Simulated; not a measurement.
# Zr2CuSi2: what a guessed cell relaxes into, part 3 of 4

The task: take a trial cell of Zr2CuSi2 to zero force and stress.

DFT PBE, scalar-relativistic, plane waves, PAW.

### Step 4. Spin check on a coarse mesh

input.yaml

```yaml
crystal:
  lattice:
    - [3.6286400856, 0.0, 0.0]
    - [-1.8143200428, 3.1424944953, 0.0]
    - [0.0, 0.0, 8.1773164612]
  atoms:
    - { symbol: Zr, position: [0.3333333333, 0.6666666667, 0.2882463129], spin: 1.0 }
    - { symbol: Zr, position: [0.6666666667, 0.3333333333, 0.7117536871], spin: 1.0 }
    - { symbol: Si, position: [0.3333333333, 0.6666666667, 0.933773651] }
    - { symbol: Si, position: [0.6666666667, 0.3333333333, 0.066226349] }
    - { symbol: Cu, position: [0.0, 0.0, 0.5] }
basis:
  ecutwfc: 420
kpoints:
  mp_grid: { grid: [6, 6, 2] }
hamiltonian:
  xc: pbe
scf:
  occupations: { method: gaussian, width: 0.1 }
  lower_state_search: "off"
output:
  forces: true
  stress: true
  eigenvalues: true
  populations: true
magnetization:
  spin_polarized: true
```

Launch:

```bash
> dft run input.yaml --threads 1 --pin off --max-ram 2560MiB --backend cpu --events-out ev --progress --plain --runs-dir out
```

Standard output, cut to the lines that bear on the results:

```text
[...]
SCF converged after 17 iterations
Magnetization: 0.0000 μB (25.5000 up, 25.5000 down)
Absolute magnetization: 0.0000 μB (∫|ρ↑−ρ↓|, with the PAW one-centre terms)
Spin contamination: 0.0000 ħ² per cell (⟨S²⟩ above its minimum at these occupations)
[...]
        0.000000       0.160882       0.000000
        0.000000       0.000000       0.028052
  P = ⅓ Tr σ = 0.1166 GPa (1.166 kbar)
--- Band table (eV; the first three rows and the last of 28) ---
[...]
--- Löwdin populations: 5 sites ---
  site symbol       q [e]    m [muB]
     0     Zr     11.8245     0.0000
     1     Zr     11.8245     0.0000
     2     Si      4.1142    -0.0000
     3     Si      4.1142    -0.0000
     4     Cu     18.6769    -0.0000
  spilling = 0.008740 (of n_electrons = 51.000000)
```

Wall time 20 s (1 thread of Arm Neoverse N1, shared host); peak memory 0.41 GiB.

Per atom:

| atom | Löwdin electrons |
| --- | --- |
| Zr1 | 11.82 |
| Zr2 | 11.82 |
| Si3 | 4.11 |
| Si4 | 4.11 |
| Cu5 | 18.68 |

The Löwdin counts miss 0.45 of the 51 electrons, which the atomic orbitals do not span, so they are no charges.

The same cell is solved with trial moments on Zr. The largest site moment that stays is 0.00 μB and the cell's total 0.00 μB. The workflow keeps spin only above 0.25 μB on a site, so the next run goes without spin.

### Step 5. Relaxation on the finer mesh

The end of the coarse run is made exact in the group found at a tolerance of 0.06 Å and reduced to its primitive cell.

input.yaml

```yaml
crystal:
  lattice:
    - [3.6286400856, 0.0, 0.0]
    - [-1.8143200428, 3.1424944953, 0.0]
    - [0.0, 0.0, 8.1773164612]
  atoms:
    - { symbol: Zr, position: [0.3333333333, 0.6666666667, 0.2882463129] }
    - { symbol: Zr, position: [0.6666666667, 0.3333333333, 0.7117536871] }
    - { symbol: Si, position: [0.3333333333, 0.6666666667, 0.933773651] }
    - { symbol: Si, position: [0.6666666667, 0.3333333333, 0.066226349] }
    - { symbol: Cu, position: [0.0, 0.0, 0.5] }
basis:
  ecutwfc: 420
kpoints:
  mp_grid: { grid: [12, 12, 6] }
hamiltonian:
  xc: pbe
scf:
  occupations: { method: gaussian, width: 0.1 }
output:
  forces: true
  stress: true
  eigenvalues: true
  write_density: true
  write_potential: true
  elf: true
  volumetric_format: npy
relax:
  adjacent_minimum: "off"
  f_tol: 0.01
  max_steps: 80
  cell: { stress_tol: 0.05 }
```

Launch:

```bash
> dft run input.yaml --threads 1 --pin off --max-ram 2560MiB --backend cpu --events-out ev --progress --plain --runs-dir out
```

Standard output:

```text
Warning: RAYON_NUM_THREADS=1 ignored (pool sized by the plan → 1); use --threads N
[... 10 set-up lines as earlier in the session ...]
Crystal: 5 atoms, lattice volume = 93.246 Å³
Basis set: ecut = 420 eV, 1767 PW (Γ), exchange–correlation on 50×50×120 points (8 copies of the dense FFT grid, shifted against one another)
Bands: 31, of which v1, the nominal top of the filled ones, is band 26 counted from 1 (25 counted from 0)
[... 1 set-up line as earlier in the session ...]
Space group: P-3m1 (ITA 164), of the structure as read, at distance tolerance 4.5e-5 Å
k-points: 100 of 864
[... 10 set-up lines as earlier in the session ...]
SCF iter   1: F=—  HF=-16265.651409 eV  |F-HF|=—  |Δ(HF+E_count)|=         —  Δρ=3.51e-3  dr2=1.37e-2  ethr=1.77e-3  ⟨swp⟩=5.5  Hψ=12620  notcnv=0
preconditioner: auto → Kerker (q_TF=auto, 2.467 Å⁻¹)  [metal: Δε(μ)=0.003 eV  Ē_g=5.231 eV  σ=0.100 eV  W_gap=0.02  n_scr=24 (ndim 8)  ℏωp=20.0 eV  f_vac=0.000  D(μ)=4.47/eV (n_scr^D=36)]
SCF iter   2: F=—  HF=-16265.650031 eV  |F-HF|=—  |Δ(HF+E_count)|=   1.38e-3  Δρ=2.17e-3  dr2=5.17e-3  ethr=2.69e-5  ⟨swp⟩=2.0  Hψ=4468  notcnv=0
SCF iter   3: F=—  HF=-16265.649145 eV  |F-HF|=—  |Δ(HF+E_count)|=   8.86e-4  Δρ=4.92e-4  dr2=4.81e-4  ethr=1.01e-5  ⟨swp⟩=2.1  Hψ=4449  notcnv=0
SCF iter   4: F=—  HF=-16265.649098 eV  |F-HF|=—  |Δ(HF+E_count)|=   4.77e-5  Δρ=3.25e-4  dr2=2.54e-4  ethr=9.43e-7  ⟨swp⟩=2.0  Hψ=4067  notcnv=0
SCF iter   5: F=—  HF=-16265.649083 eV  |F-HF|=—  |Δ(HF+E_count)|=   1.44e-5  Δρ=1.73e-4  dr2=5.98e-5  ethr=4.97e-7  ⟨swp⟩=2.0  Hψ=3659  notcnv=0
SCF iter   6: F=—  HF=-16265.649078 eV  |F-HF|=—  |Δ(HF+E_count)|=   5.11e-6  Δρ=3.38e-5  dr2=7.36e-6  ethr=1.17e-7  ⟨swp⟩=2.0  Hψ=4023  notcnv=0
SCF iter   7: F=—  HF=-16265.649077 eV  |F-HF|=—  |Δ(HF+E_count)|=   8.76e-7  Δρ=1.05e-5  dr2=4.89e-7  ethr=1.44e-8  ⟨swp⟩=1.9  Hψ=3593  notcnv=0
SCF iter   8: F=-16265.649077 eV  HF=-16265.649077 eV  |F-HF|=3.09e-8  |Δ(HF+E_count)|=   4.84e-8  Δρ=3.77e-6  dr2=4.08e-8  ethr=1.96e-10  ⟨swp⟩=10.8  Hψ=20244  notcnv=0
SCF 1 converged in 8 iterations: F = -16265.649077 eV  dr2 = 4.08e-8
relax step   1: F+E_penalty+E_count = -16265.64907713 eV  Δ(F+E_penalty+E_count) = +0.000e0 eV  max|allowed force component| = 2.555e-2 eV/Å  Δτ_max = 0.0000 Å  P = +0.161 GPa  Ω = 93.246 Å³  (8 SCF iters, dr2 threshold 1.00e-7 eV, accepted)
Crystal: 5 atoms, lattice volume = 93.488 Å³
[... 2 set-up lines as earlier in the session ...]
iter 1 solved again at ethr=7.33e-6 eV; its pass at ethr=3.10e-3 eV (dr2=3.74e-3 eV) is discarded
SCF iter   1: F=—  HF=-16265.649594 eV  |F-HF|=—  |Δ(HF+E_count)|=         —  Δρ=1.22e-3  dr2=3.81e-3  ethr=7.33e-6  ⟨swp⟩=2.0  Hψ=15245  notcnv=0
preconditioner: auto → Kerker (q_TF=auto, 2.466 Å⁻¹)  [metal: Δε(μ)=0.008 eV  Ē_g=5.217 eV  σ=0.100 eV  W_gap=0.05  n_scr=24 (ndim 8)  ℏωp=20.0 eV  f_vac=0.000  D(μ)=4.44/eV (n_scr^D=36)]
SCF iter   2: F=—  HF=-16265.649305 eV  |F-HF|=—  |Δ(HF+E_count)|=   2.89e-4  Δρ=4.34e-4  dr2=1.15e-3  ethr=7.33e-6  ⟨swp⟩=1.0  Hψ=3100  notcnv=0
SCF iter   3: F=—  HF=-16265.649178 eV  |F-HF|=—  |Δ(HF+E_count)|=   1.27e-4  Δρ=6.17e-4  dr2=5.75e-4  ethr=2.25e-6  ⟨swp⟩=2.0  Hψ=3959  notcnv=0
SCF iter   4: F=—  HF=-16265.649107 eV  |F-HF|=—  |Δ(HF+E_count)|=   7.06e-5  Δρ=7.87e-5  dr2=1.33e-5  ethr=1.13e-6  ⟨swp⟩=2.0  Hψ=3940  notcnv=0
SCF iter   5: F=—  HF=-16265.649099 eV  |F-HF|=—  |Δ(HF+E_count)|=   7.90e-6  Δρ=2.21e-5  dr2=7.97e-7  ethr=2.62e-8  ⟨swp⟩=2.0  Hψ=4181  notcnv=0
SCF iter   6: F=-16265.649099 eV  HF=-16265.649100 eV  |F-HF|=9.20e-8  |Δ(HF+E_count)|=   1.33e-7  Δρ=7.10e-6  dr2=1.37e-7  ethr=9.80e-10  ⟨swp⟩=9.2  Hψ=21372  notcnv=0
SCF 2 converged in 6 iterations: F = -16265.649099 eV  dr2 = 1.37e-7
relax step   2: F+E_penalty+E_count = -16265.64909947 eV  Δ(F+E_penalty+E_count) = -2.234e-5 eV  max|allowed force component| = 5.725e-2 eV/Å  Δτ_max = 0.0029 Å  P = -0.223 GPa  Ω = 93.488 Å³  energy of the carried Pulay correction = -4.515e-5 eV  (6 SCF iters, dr2 threshold 5.00e-7 eV, accepted)
Crystal: 5 atoms, lattice volume = 93.382 Å³
iter 1 solved again at ethr=4.14e-6 eV; its pass at ethr=3.10e-3 eV (dr2=2.11e-3 eV) is discarded
SCF iter   1: F=—  HF=-16265.649771 eV  |F-HF|=—  |Δ(HF+E_count)|=         —  Δρ=6.60e-4  dr2=2.13e-3  ethr=4.14e-6  ⟨swp⟩=1.0  Hψ=12267  notcnv=0
preconditioner: auto → Kerker (q_TF=auto, 2.467 Å⁻¹)  [metal: Δε(μ)=0.004 eV  Ē_g=5.205 eV  σ=0.100 eV  W_gap=0.02  n_scr=24 (ndim 8)  ℏωp=20.0 eV  f_vac=0.000  D(μ)=4.53/eV (n_scr^D=36)]
SCF iter   2: F=—  HF=-16265.649635 eV  |F-HF|=—  |Δ(HF+E_count)|=   1.36e-4  Δρ=2.99e-4  dr2=8.53e-4  ethr=4.14e-6  ⟨swp⟩=1.0  Hψ=3100  notcnv=0
SCF iter   3: F=—  HF=-16265.649549 eV  |F-HF|=—  |Δ(HF+E_count)|=   8.62e-5  Δρ=4.41e-4  dr2=2.14e-4  ethr=1.67e-6  ⟨swp⟩=2.0  Hψ=4090  notcnv=0
SCF iter   4: F=—  HF=-16265.649520 eV  |F-HF|=—  |Δ(HF+E_count)|=   2.92e-5  Δρ=5.40e-5  dr2=2.71e-6  ethr=4.19e-7  ⟨swp⟩=2.0  Hψ=4026  notcnv=0
iter 5 did not close the SCF: its close was put off for the readings that it lacked (scf_convergence_deferred on its scf_iter line)
SCF iter   5: F=-16265.649519 eV  HF=-16265.649519 eV  |F-HF|=1.23e-7  |Δ(HF+E_count)|=   5.32e-7  Δρ=8.11e-6  dr2=1.79e-7  ethr=5.31e-9  ⟨swp⟩=2.2  Hψ=4103  notcnv=0
SCF iter   6: F=-16265.649519 eV  HF=-16265.649519 eV  |F-HF|=1.24e-8  |Δ(HF+E_count)|=   1.70e-8  Δρ=4.36e-6  dr2=3.17e-8  ethr=3.50e-10  ⟨swp⟩=6.2  Hψ=19964  notcnv=0
SCF 3 converged in 6 iterations: F = -16265.649519 eV  dr2 = 3.17e-8
relax step   3: F+E_penalty+E_count = -16265.64951899 eV  Δ(F+E_penalty+E_count) = -4.195e-4 eV  max|allowed force component| = 5.093e-3 eV/Å  Δτ_max = 0.0041 Å  P = -0.047 GPa  Ω = 93.382 Å³  energy of the carried Pulay correction = -2.527e-5 eV  (6 SCF iters, dr2 threshold 3.94e-7 eV, accepted)
Crystal: 5 atoms, lattice volume = 93.332 Å³
iter 1 solved again at ethr=2.04e-7 eV; its pass at ethr=3.10e-3 eV (dr2=1.04e-4 eV) is discarded
SCF iter   1: F=—  HF=-16265.649557 eV  |F-HF|=—  |Δ(HF+E_count)|=         —  Δρ=2.22e-4  dr2=1.03e-4  ethr=2.04e-7  ⟨swp⟩=2.6  Hψ=14778  notcnv=0
preconditioner: auto → Kerker (q_TF=auto, 2.467 Å⁻¹)  [metal: Δε(μ)=0.004 eV  Ē_g=5.210 eV  σ=0.100 eV  W_gap=0.02  n_scr=24 (ndim 8)  ℏωp=20.0 eV  f_vac=0.000  D(μ)=4.50/eV (n_scr^D=36)]
SCF iter   2: F=—  HF=-16265.649552 eV  |F-HF|=—  |Δ(HF+E_count)|=   4.96e-6  Δρ=5.87e-5  dr2=2.56e-5  ethr=2.03e-7  ⟨swp⟩=1.2  Hψ=3119  notcnv=0
SCF iter   3: F=—  HF=-16265.649549 eV  |F-HF|=—  |Δ(HF+E_count)|=   2.91e-6  Δρ=7.60e-5  dr2=1.35e-5  ethr=5.02e-8  ⟨swp⟩=2.0  Hψ=3756  notcnv=0
SCF iter   4: F=—  HF=-16265.649546 eV  |F-HF|=—  |Δ(HF+E_count)|=   3.69e-6  Δρ=1.67e-5  dr2=4.24e-7  ethr=2.64e-8  ⟨swp⟩=2.0  Hψ=3802  notcnv=0
SCF iter   5: F=—  HF=-16265.649546 eV  |F-HF|=—  |Δ(HF+E_count)|=   3.49e-7  Δρ=3.72e-6  dr2=4.80e-9  ethr=8.31e-10  ⟨swp⟩=2.0  Hψ=4174  notcnv=0
SCF iter   6: F=-16265.649546 eV  HF=-16265.649546 eV  |F-HF|=2.42e-9  |Δ(HF+E_count)|=   1.16e-8  Δρ=9.58e-7  dr2=3.37e-9  ethr=9.41e-12  ⟨swp⟩=6.5  Hψ=16154  notcnv=0
SCF 4 converged in 6 iterations: F = -16265.649546 eV  dr2 = 3.37e-9
relax step   4: F+E_penalty+E_count = -16265.64954602 eV  Δ(F+E_penalty+E_count) = -2.703e-5 eV  max|allowed force component| = 1.770e-3 eV/Å  Δτ_max = 0.0007 Å  P = +0.013 GPa  Ω = 93.332 Å³  energy of the carried Pulay correction = -1.603e-5 eV  (6 SCF iters, dr2 threshold 9.15e-9 eV, accepted)
Initial wavefunctions: pseudopotential atomic-orbital guess (no wavefunctions were taken with the density)
iter 1 solved again at ethr=7.61e-7 eV; its pass at ethr=3.10e-3 eV (dr2=3.88e-4 eV) is discarded
SCF iter   1: F=—  HF=-16265.649533 eV  |F-HF|=—  |Δ(HF+E_count)|=         —  Δρ=9.43e-5  dr2=1.80e-7  ethr=7.61e-7  ⟨swp⟩=3.0  Hψ=19922  notcnv=0
eigensolver tolerance schedule: the retry pair's looser diagonalisation over-reported the residual by 2158.79 of it (diagonalisation noise at 1.13 of the residual, at the tolerance the schedule requests for it); recorded, not acted on — ethr = c·dr2/N_el stays at c = 1.0e-1
preconditioner: auto → Kerker (q_TF=auto, 2.467 Å⁻¹)  [metal: Δε(μ)=0.004 eV  Ē_g=5.211 eV  σ=0.100 eV  W_gap=0.02  n_scr=24 (ndim 8)  ℏωp=20.0 eV  f_vac=0.000  D(μ)=4.49/eV (n_scr^D=36)]
SCF iter   2: F=—  HF=-16265.649564 eV  |F-HF|=—  |Δ(HF+E_count)|=   3.09e-5  Δρ=4.78e-5  dr2=4.64e-8  ethr=3.52e-10  ⟨swp⟩=2.3  Hψ=5594  notcnv=0
SCF iter   3: F=—  HF=-16265.649573 eV  |F-HF|=—  |Δ(HF+E_count)|=   9.01e-6  Δρ=8.22e-7  dr2=7.16e-10  ethr=9.10e-11  ⟨swp⟩=1.0  Hψ=3100  notcnv=0
SCF iter   4: F=—  HF=-16265.649573 eV  |F-HF|=—  |Δ(HF+E_count)|=  5.68e-10  Δρ=3.92e-7  dr2=3.87e-10  ethr=1.40e-12  ⟨swp⟩=2.0  Hψ=4382  notcnv=0
SCF iter   5: F=—  HF=-16265.649573 eV  |F-HF|=—  |Δ(HF+E_count)|=  1.82e-11  Δρ=2.22e-7  dr2=1.53e-10  ethr=1.00e-12  ⟨swp⟩=1.0  Hψ=3100  notcnv=0
SCF iter   6: F=-16265.649573 eV  HF=-16265.649573 eV  |F-HF|=5.46e-12  |Δ(HF+E_count)|=  5.46e-12  Δρ=5.91e-8  dr2=9.79e-13  ethr=1.00e-12  ⟨swp⟩=4.5  Hψ=14026  notcnv=0
SCF 5 converged in 6 iterations: F = -16265.649573 eV  dr2 = 9.79e-13
relax step   5: F+E_penalty+E_count = -16265.64957331 eV  Δ(F+E_penalty+E_count) = -2.729e-5 eV  max|allowed force component| = 1.718e-3 eV/Å  Δτ_max = 0.0000 Å  P = +0.013 GPa  Ω = 93.332 Å³  stress off target by 2.79e-2 GPa  SCF on the basis re-selected at this cell (its energy is not comparable with the rows above)  (6 SCF iters)
basis re-selected at this cell: Δ(F+E_penalty+E_count) = -2.729e-5 eV, ΔP = +0.000 GPa vs the last step (what re-selecting the basis moved, of the pressure what is left beyond the Pulay correction that the steps carried, after the strain that the cell walked since its last selection, with what the two solves' SCF thresholds leave and, on support functions, any second-order correction that the steps lacked; it is no measure of the basis error at this ecutwfc). This SCF's stress stands 2.79e-2 GPa from its target on what of the cell is left free (relax.cell.stress_tol is 5.00e-2 GPa) and its largest allowed force component is 1.72e-3 eV/Å (relax.f_tol is 1.00e-2 eV/Å): within both
SCF converged after 6 iterations
Free energy (F): -16265.649573 eV
Harris-Foulkes:  -16265.649573 eV  (|F-HF|=5.46e-12)
Internal energy: -16265.627125 eV  (E = F + TS)
E sigma→0 (E₀):  -16265.638349 eV
Entropy (-TS):   -0.022449 eV (-4.490 meV/atom)
Fermi energy:    11.853753 eV
--- Per-component energies (eV) ---
  E_band       = -652.270450
  E_kinetic    = 1046.967055
  E_local      = -8312.526663  (includes V_loc(G=0)·N_el)
  E_nonlocal   = 595.538743
  E_hartree    = 3610.153878
  E_xc         = -524.543991
  E_vxc        = -592.625314  (∫ρ·V_xc dr)
  E_paw        = -8592.171499  (= ΣΔE_a)
  E_vpaw       = -609.932392  (= ΣTr[D̂ρ^β])
  E_aug_tail   = 0.000348  (compensation charges beyond the density's cutoff)
  E_ewald      = -4089.044998
  E_smearing   = -0.022449  (= −TS)
  E_closure    = 0.000000  (closes the sum)
  Σ components = -16265.649573   (vs F -16265.649573, Δ=0.00e0)
--- Forces (eV/Å), atoms counted from 1 ---
  atom   1  Zr    -0.00000000    -0.00000000    -0.00171812
  atom   2  Zr    -0.00000000     0.00000000     0.00171812
  atom   3  Si     0.00000000     0.00000000    -0.00058405
  atom   4  Si     0.00000000    -0.00000000     0.00058405
  atom   5  Cu    -0.00000000    -0.00000000     0.00000000
  max |Σ_I F_I| component: 4.16e-17 eV/Å
--- Stress (GPa, compression-positive) ---
        0.005835       0.000000      -0.000000
        0.000000       0.005835       0.000000
        0.000000       0.000000       0.027924
  P = ⅓ Tr σ = 0.0132 GPa (0.132 kbar)
--- Band table (eV; the first three rows and the last of 100) ---
  k-point 0: bands = ["-100.8773", "-58.2474", "-58.2335", "-58.2335", "-37.0527", "-37.0491", "-15.1970", "-15.1293", "-14.9472", "-14.9472", "-14.9403", "-14.9403", "0.1221", "5.7027", "6.5209", "8.3575", "8.6216", "8.6216", "8.8595", "8.8595", "10.5087", "10.8303", "10.9302", "10.9302", "11.9209", "11.9209", "13.2292", "13.2292", "13.6423", "13.6423", "14.0775"]
  k-point 1: bands = ["-100.8773", "-58.2474", "-58.2335", "-58.2335", "-37.0527", "-37.0491", "-15.1946", "-15.1318", "-14.9471", "-14.9471", "-14.9403", "-14.9403", "0.1288", "5.4678", "6.8794", "8.3545", "8.6287", "8.6287", "8.8589", "8.8589", "10.0007", "10.8460", "10.8460", "11.1944", "12.0633", "12.0633", "13.1716", "13.1716", "13.6878", "13.6878", "14.2878"]
  k-point 2: bands = ["-100.8774", "-58.2474", "-58.2335", "-58.2335", "-37.0526", "-37.0492", "-15.1890", "-15.1374", "-14.9470", "-14.9470", "-14.9405", "-14.9405", "0.1423", "5.1863", "7.5132", "8.3442", "8.6433", "8.6433", "8.8578", "8.8578", "9.3116", "10.7123", "10.7123", "11.5040", "12.3553", "12.3553", "13.0336", "13.0336", "13.7599", "13.7599", "14.7927"]
  k-point 99: bands = ["-100.8773", "-58.2473", "-58.2340", "-58.2340", "-37.0285", "-37.0285", "-15.1274", "-15.1274", "-15.1134", "-15.1021", "-15.1021", "-15.0994", "3.7573", "3.7573", "6.7500", "8.4430", "8.4430", "8.7044", "8.7338", "8.7338", "9.3184", "9.3184", "9.5777", "10.9994", "11.4924", "11.4924", "11.7501", "13.8700", "13.8700", "14.3297", "15.0537"]
--- Relaxed structure (4 steps of the walk, 4 accepted, 1 SCFs on fresh bases) ---
  F+E_penalty+E_count = -16265.64957331 eV   max|allowed force component| = 1.718e-3 eV/Å   (the final SCF, on the basis selected at the relaxed cell)
  cell:  # Å, volume = 93.3318 Å³
    - [3.6235474928929507, -1.43839472348517e-33, 1.0861531740892882e-18]
    - [-1.8117737464464754, 3.1380841806647086, -5.430765870446441e-19]
    - [2.4476988679974894e-18, 1.5049785618629837e-33, 8.207886051249416]
  atoms:
    - { symbol: Zr, position: [0.3333333333333333, 0.6666666666666666, 0.28801544164604687] }
    - { symbol: Zr, position: [0.6666666666666665, 0.3333333333333333, 0.711984558353953] }
    - { symbol: Si, position: [0.3333333333333333, 0.6666666666666666, 0.9339052933712568] }
    - { symbol: Si, position: [0.6666666666666665, 0.3333333333333333, 0.0660947066287432] }
    - { symbol: Cu, position: [-4.81482486096809e-35, 3.0387969351010104e-35, 0.5] }
```

It took 2.8 min on 1 thread of Arm Neoverse N1, shared host; peak memory 0.53 GiB.

Relaxation path:

| step | E - E(step 1) (eV/cell) | largest force component (eV/Å) | pressure (GPa) | volume (Å³) |
| --- | --- | --- | --- | --- |
| 1 | 0.0000 | 0.0255 | 0.16 | 93.25 |
| 2 | 0.0000 | 0.0572 | -0.22 | 93.49 |
| 3 | -0.0004 | 0.0051 | -0.05 | 93.38 |
| 4 | -0.0005 | 0.0018 | 0.01 | 93.33 |
| 5 | -0.0005 | 0.0017 | 0.01 | 93.33 |

Step 1 is the start. Step 5 repeats the geometry before it on a plane-wave basis chosen anew for that cell, so its energy need not be comparable with the rows above.

|  | before | after | change |
| --- | --- | --- | --- |
| a (Å) | 3.629 | 3.624 | -0.1 % |
| b (Å) | 3.629 | 3.624 | -0.1 % |
| c (Å) | 8.177 | 8.208 | +0.4 % |
| volume (Å³/atom) | 18.65 | 18.67 | +0.1 % |
| shortest distance (Å) | 2.358 | 2.357 | -0.1 % |
| space group (0.01 Å) | P-3m1 | P-3m1 | same |

Forces and stress were held to the start's 12 operations: a distortion of lower symmetry was not tested.

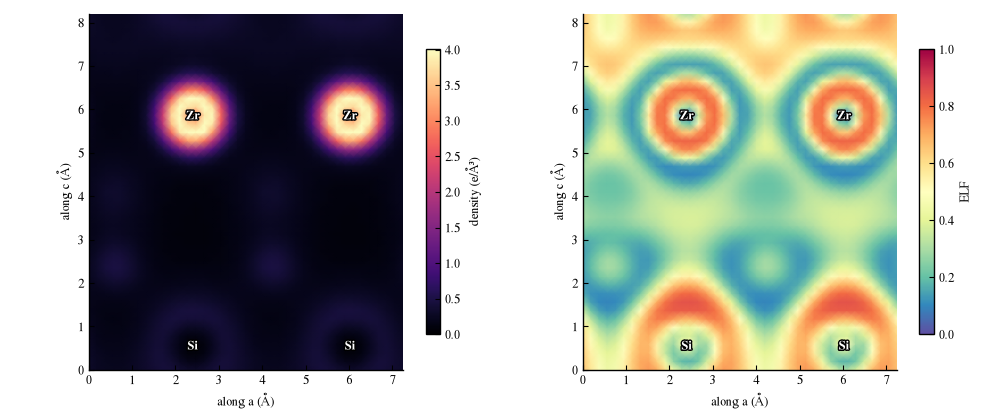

Density (left) and ELF (right) in a lattice plane of the grid's cell (edges 3.62 and 8.21 Å, at 0.333 of the third edge), which holds Zr and Si. Only atoms in the plane are labelled. Both are smooth fields of the valence electrons: close to the nuclei they are not physical.

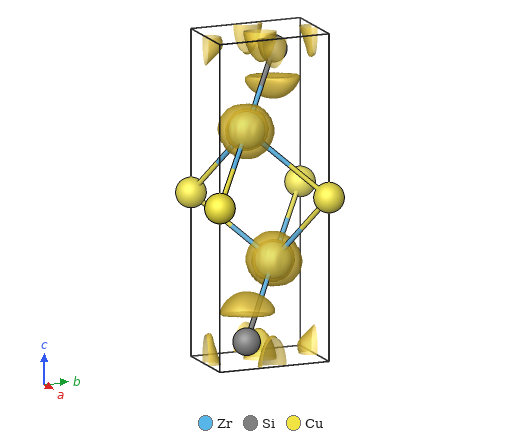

Surface of ELF = 0.79, drawn in one cell.

Maxima of ELF outside the ion cores: 0.87 on the Si–Si line, 1.2 Å from Si; 0.85 beside Si, off the lines to its neighbours, 1.0 Å from Si; 0.60 between the atoms, 1.8 Å from Cu.

(Part 3 of 4 ends here.)
